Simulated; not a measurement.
# YN: single points about a listed cell

Aim: see how energy, forces, stress and gap of YN answer to random distortions, swapped elements, distortions that keep the symmetry. Nothing is relaxed unless a step says so.

Program: an electronic-structure code. Level of theory: DFT PBEsol, scalar-relativistic, plane waves, PAW. These are calculated values, not measurements.

1 further run of the same task is left out (set aside as unsound or not needed).

## 1. The starting structure

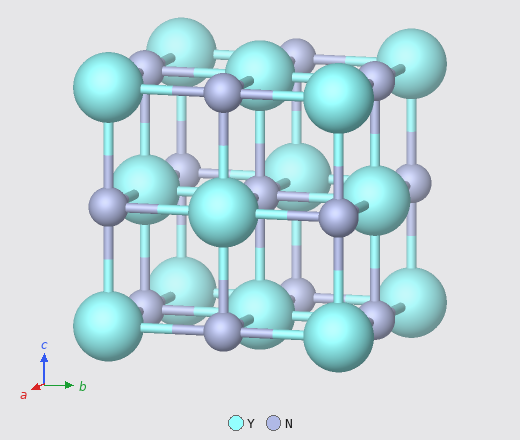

The starting structure, seen slightly off an axis (yttrium light teal, nitrogen light blue). Atoms on the faces are drawn again on the opposite ones. The cell drawn here is the conventional one.

Coordinates:

```cif
data_structure
_symmetry_space_group_name_H-M 'P 1'
_symmetry_Int_Tables_number 1
_cell_length_a 3.4486
_cell_length_b 3.4486
_cell_length_c 3.4486
_cell_angle_alpha 60.000
_cell_angle_beta 60.000
_cell_angle_gamma 60.000
_cell_volume 29.00
loop_
_atom_site_label
_atom_site_type_symbol
_atom_site_fract_x
_atom_site_fract_y
_atom_site_fract_z
_atom_site_occupancy
Y1 Y 0.00000 0.00000 0.00000 1
N1 N 0.50000 0.50000 0.50000 1
```

The structure comes from the Crystallography Open Database.

## 2. A change within the space group

Against the listed cell: strain xx, yy, zz, yz, xz, xy = -1.4, -1.4, -1.4, +0.0, +0.0, +0.0 %.

The input, input.yaml:

```yaml
crystal:
  lattice:
    - [0.0, 2.404531695, 2.404531695]
    - [2.404531695, 0.0, 2.404531695]
    - [2.404531695, 2.404531695, 0.0]
  atoms:
    - { symbol: "Y", position: [0.0, 0.0, 0.0] }
    - { symbol: "N", position: [0.5, 0.5, 0.5] }
basis:
  ecutwfc: 420
kpoints:
  mp_grid: { grid: [12, 12, 12] }
hamiltonian:
  xc: pbesol
scf:
  occupations: { method: gaussian, width: 0.05 }
output:
  forces: true
  stress: true
  eigenvalues: true
```

Standard output, shortened:

```text
Warning: RAYON_NUM_THREADS=1 ignored (pool sized by the plan → 1); use --threads N
[...]
Pseudopotentials: kind: paw
Pseudopotential: Y, paw, valence charge 11, recommended cutoff 420 eV (normal), Y.paw
Pseudopotential: N, paw, valence charge 5, recommended cutoff 420 eV (normal), N.paw
Functional definition: PBEsol
[...]
Crystal: 2 atoms, lattice volume = 27.805 Å³
Basis set: ecut = 420 eV, 537 PW (Γ), exchange–correlation on 48×48×48 points (8 copies of the dense FFT grid, shifted against one another)
Bands: 12, of which v1, the nominal top of the filled ones, is band 8 counted from 1 (7 counted from 0)
Symmetry: 48 space group operations
Space group: Fm-3m (ITA 225), of the structure as read, at distance tolerance 3.0e-5 Å
k-points: 72 of 1728
[...]
SCF iter   1: F=—  HF=-4177.242514 eV  |F-HF|=—  |Δ(HF+E_count)|=         —  Δρ=1.45e-2  dr2=6.83e-2  ethr=1.77e-3  ⟨swp⟩=5.3  Hψ=4506  notcnv=0
[...]
SCF iter   6: F=-4177.228267 eV  HF=-4177.228267 eV  |F-HF|=2.55e-11  |Δ(HF+E_count)|=   1.43e-8  Δρ=5.21e-7  dr2=4.69e-11  ethr=1.98e-10  ⟨swp⟩=2.0  Hψ=2682  notcnv=0
[...]
SCF converged after 6 iterations
Free energy (F): -4177.228267 eV
[...]
E sigma→0 (E₀):  -4177.228220 eV
Entropy (-TS):   -0.000094 eV (-0.047 meV/atom)
Fermi energy:    12.529559 eV
[...]
--- Forces (eV/Å), atoms counted from 1 ---
  atom   1  Y     -0.00000000     0.00000000     0.00000000
  atom   2  N      0.00000000    -0.00000000     0.00000000
[...]
--- Stress (GPa, compression-positive) ---
        5.330188       0.000000       0.000000
        0.000000       5.330188       0.000000
       -0.000000      -0.000000       5.330188
  P = ⅓ Tr σ = 5.3302 GPa (53.302 kbar)
--- Band table (eV; the first three rows and the last of 72) ---
  k-point 0: bands = ["-27.9263", "-7.5594", "-7.5594", "-7.5594", "-0.4420", "12.5196", "12.5196", "12.5196", "15.6911", "15.6911", "15.6911", "17.0717"]
[...]
```

Wall time 1.3 s (1 thread of an Arm CPU, shared host); peak memory 0.34 GiB.

## 3. A random distortion, cell strained

Against the listed cell: strain xx, yy, zz, yz, xz, xy = -3.3, -4.5, -2.7, -0.1, -0.3, +0.0 %; atoms moved by 0.25 Å root mean square, at most 0.25 Å.

The input, input.yaml:

```yaml
crystal:
  lattice:
    - [-0.008217745, 2.32691424, 2.37075847]
    - [2.350445765, -0.0024385, 2.364979225]
    - [2.35788319, 2.32857242, -0.009875925]
  atoms:
    - { symbol: "Y", position: [-0.0001373795, -0.0810354726, 0.0586118515] }
    - { symbol: "N", position: [0.5001373795, 0.5810354726, 0.4413881485] }
basis:
  ecutwfc: 420
kpoints:
  mp_grid: { grid: [12, 12, 12] }
hamiltonian:
  xc: pbesol
scf:
  occupations: { method: gaussian, width: 0.05 }
output:
  forces: true
  stress: true
  eigenvalues: true
  populations: true
```

Standard output, shortened:

```text
Warning: RAYON_NUM_THREADS=1 ignored (pool sized by the plan → 1); use --threads N
[...]
Pseudopotentials: kind: paw
Pseudopotential: Y, paw, valence charge 11, recommended cutoff 420 eV (normal), Y.paw
Pseudopotential: N, paw, valence charge 5, recommended cutoff 420 eV (normal), N.paw
Functional definition: PBEsol
[...]
Crystal: 2 atoms, lattice volume = 26.064 Å³
Basis set: ecut = 420 eV, 531 PW (Γ), exchange–correlation on 48×48×48 points (8 copies of the dense FFT grid, shifted against one another)
Bands: 12, of which v1, the nominal top of the filled ones, is band 8 counted from 1 (7 counted from 0)
Symmetry: 1 space group operations
Space group: P1 (ITA 1), of the structure as read, at distance tolerance 3.0e-5 Å
k-points: 868 of 1728 (time reversal used)
[...]
SCF iter   1: F=—  HF=-4176.381845 eV  |F-HF|=—  |Δ(HF+E_count)|=         —  Δρ=1.27e-2  dr2=4.51e-2  ethr=1.77e-3  ⟨swp⟩=5.4  Hψ=54303  notcnv=0
[...]
SCF iter   6: F=-4176.371859 eV  HF=-4176.371859 eV  |F-HF|=7.81e-10  |Δ(HF+E_count)|=   1.56e-8  Δρ=3.26e-6  dr2=1.58e-9  ethr=1.84e-10  ⟨swp⟩=1.9  Hψ=35125  notcnv=0
[...]
SCF converged after 6 iterations
Free energy (F): -4176.371859 eV
[...]
E sigma→0 (E₀):  -4176.371859 eV
Fermi energy:    14.214030 eV
[...]
--- Forces (eV/Å), atoms counted from 1 ---
  atom   1  Y      0.18626480    -1.94414073     3.32611265
  atom   2  N     -0.18626753     1.94414770    -3.32611781
[...]
--- Stress (GPa, compression-positive) ---
       13.719519       2.157147      -2.324698
        2.157147      38.028625       9.330486
       -2.324698       9.330487      51.566903
  P = ⅓ Tr σ = 34.4383 GPa (344.383 kbar)
--- Band table (eV; the first three rows and the last of 868) ---
  k-point 0: bands = ["-26.5959", "-6.3659", "-6.2357", "-6.1377", "0.5581", "11.9060", "12.1653", "12.4390", "16.7654", "17.9388", "18.1132", "18.8484"]
[...]
--- Löwdin populations: 2 sites ---
  site symbol       q [e]
     0      Y     10.3479
     1      N      5.6102
  spilling = 0.002613 (of n_electrons = 16.000000)
```

Run time: 27 s. Hardware: 1 thread of an Arm CPU, shared host; peak memory 0.64 GiB.

Site by site:

```csv
atom,Löwdin electrons
Y1,10.35
N2,5.61
```

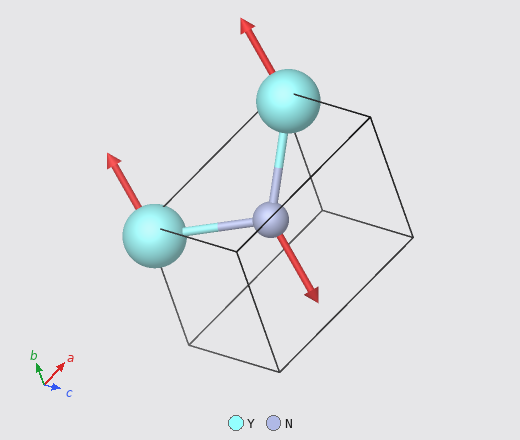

The distorted cell with the forces as red arrows; the longest stands for 3.86 eV/Å.

## 4. Substitution of an element, cell strained: N → As, first probe

Against the listed cell: As takes all sites of N, and lengths are scaled by 1.110 as a first guess of the size; strain xx, yy, zz, yz, xz, xy = +2.2, +2.2, +2.2, +0.0, +0.0, +0.0 %.

The input, input.yaml:

```yaml
crystal:
  lattice:
    - [0.0, 2.7666551674, 2.7666551674]
    - [2.7666551674, 0.0, 2.7666551674]
    - [2.7666551674, 2.7666551674, 0.0]
  atoms:
    - { symbol: "Y", position: [0.0, 0.0, 0.0] }
    - { symbol: As, position: [0.5, 0.5, 0.5] }
basis:
  ecutwfc: 420
kpoints:
  mp_grid: { grid: [6, 6, 6] }
hamiltonian:
  xc: pbesol
scf:
  occupations: { method: gaussian, width: 0.1 }
output:
  forces: true
  stress: true
  eigenvalues: true
```

Standard output, shortened:

```text
[...]
SCF converged after 6 iterations
Free energy (F): -8611.101638 eV
[...]
E sigma→0 (E₀):  -8611.099964 eV
Entropy (-TS):   -0.003348 eV (-1.674 meV/atom)
Fermi energy:    12.164216 eV
[...]
--- Forces (eV/Å), atoms counted from 1 ---
  atom   1  Y     -0.00000000     0.00000000    -0.00000000
  atom   2  As     0.00000000    -0.00000000    -0.00000000
[...]
--- Stress (GPa, compression-positive) ---
       11.780925       0.000000      -0.000000
       -0.000000      11.780925      -0.000000
        0.000000      -0.000000      11.780925
  P = ⅓ Tr σ = 11.7809 GPa (117.809 kbar)
--- Band table (eV; the first three rows and the last of 16) ---
  k-point 0: bands = ["-29.2326", "-22.0462", "-22.0462", "-22.0251", "-22.0251", "-22.0251", "-9.2437", "-9.2437", "-9.2437", "0.9676", "13.1635", "13.1635", "13.1635", "13.8088", "13.8088", "13.8088", "14.8105"]
[...]
```

Run time: 1.1 s. Hardware: 1 thread of an Arm CPU, shared host; peak memory 0.34 GiB.

## 5. Substitution of an element, cell strained: N → As

input.yaml: that of step 4 with these lines changed.

```diff
@@ -11,3 +11,3 @@
 kpoints:
-  mp_grid: { grid: [6, 6, 6] }
+  mp_grid: { grid: [14, 14, 14] }
 hamiltonian:
```

Standard output, shortened:

```text
Warning: RAYON_NUM_THREADS=1 ignored (pool sized by the plan → 1); use --threads N
[...]
Pseudopotentials: kind: paw
Pseudopotential: Y, paw, valence charge 11, recommended cutoff 420 eV (normal), Y.paw
Pseudopotential: As, paw, valence charge 15, recommended cutoff 420 eV (normal), As.paw
Functional definition: PBEsol
[...]
Crystal: 2 atoms, lattice volume = 42.354 Å³
Basis set: ecut = 420 eV, 869 PW (Γ), exchange–correlation on 54×54×54 points (8 copies of the dense FFT grid, shifted against one another)
Bands: 17, of which v1, the nominal top of the filled ones, is band 13 counted from 1 (12 counted from 0)
Symmetry: 48 space group operations
Space group: Fm-3m (ITA 225), of the structure as read, at distance tolerance 3.5e-5 Å
k-points: 104 of 2744
[...]
SCF iter   1: F=—  HF=-8611.110855 eV  |F-HF|=—  |Δ(HF+E_count)|=         —  Δρ=2.36e-3  dr2=2.60e-3  ethr=1.77e-3  ⟨swp⟩=5.8  Hψ=8419  notcnv=0
[...]
SCF iter   6: F=-8611.109205 eV  HF=-8611.109205 eV  |F-HF|=8.16e-9  |Δ(HF+E_count)|=   2.80e-7  Δρ=7.64e-6  dr2=2.84e-8  ethr=3.85e-10  ⟨swp⟩=4.5  Hψ=6604  notcnv=0
[...]
SCF converged after 6 iterations
Free energy (F): -8611.109205 eV
[...]
E sigma→0 (E₀):  -8611.108394 eV
Entropy (-TS):   -0.001622 eV (-0.811 meV/atom)
Fermi energy:    12.370225 eV
[...]
--- Forces (eV/Å), atoms counted from 1 ---
  atom   1  Y     -0.00000000     0.00000000     0.00000000
  atom   2  As     0.00000000    -0.00000000    -0.00000000
[...]
--- Stress (GPa, compression-positive) ---
       11.842842       0.000000      -0.000000
       -0.000000      11.842842      -0.000000
       -0.000000       0.000000      11.842842
  P = ⅓ Tr σ = 11.8428 GPa (118.428 kbar)
--- Band table (eV; the first three rows and the last of 104) ---
  k-point 0: bands = ["-29.2368", "-22.0354", "-22.0354", "-22.0143", "-22.0143", "-22.0143", "-9.2474", "-9.2474", "-9.2474", "0.9722", "13.1683", "13.1683", "13.1683", "13.8075", "13.8075", "13.8075", "14.8095"]
[...]
```

Wall time 3.6 s (1 thread of an Arm CPU, shared host); peak memory 0.41 GiB.

## 6. All points side by side

| step | case | energy (meV/atom) | pressure (GPa) | largest force (eV/Å) | gap on the mesh (eV) |
| --- | --- | --- | --- | --- | --- |
| 2 | a change within the space group | +0.0 | 5.3 | 0.00 | 0.02 |
| 3 | a random distortion, cell strained | +428.2 | 34.4 | 3.86 | 2.06 |
| 5 | substitution of an element, cell strained: N → As | n/a | 11.8 | 0.00 | 0.00 |

Energies are counted from step 2, with the smearing taken to zero. Other atoms or functionals have another zero of energy (n/a). A gap of 0.00 means none on the mesh at this level.

Among the distorted cells of the listed formula and level the largest force, 3.86 eV/Å, comes in step 3, shared by 2 atoms. Among the distorted cells of the listed formula and level the gap runs from 0.02 eV to 2.06 eV.

The gaps are Kohn-Sham values of a semilocal functional, not quasiparticle or optical gaps. Such gaps usually fall short of the measured ones.
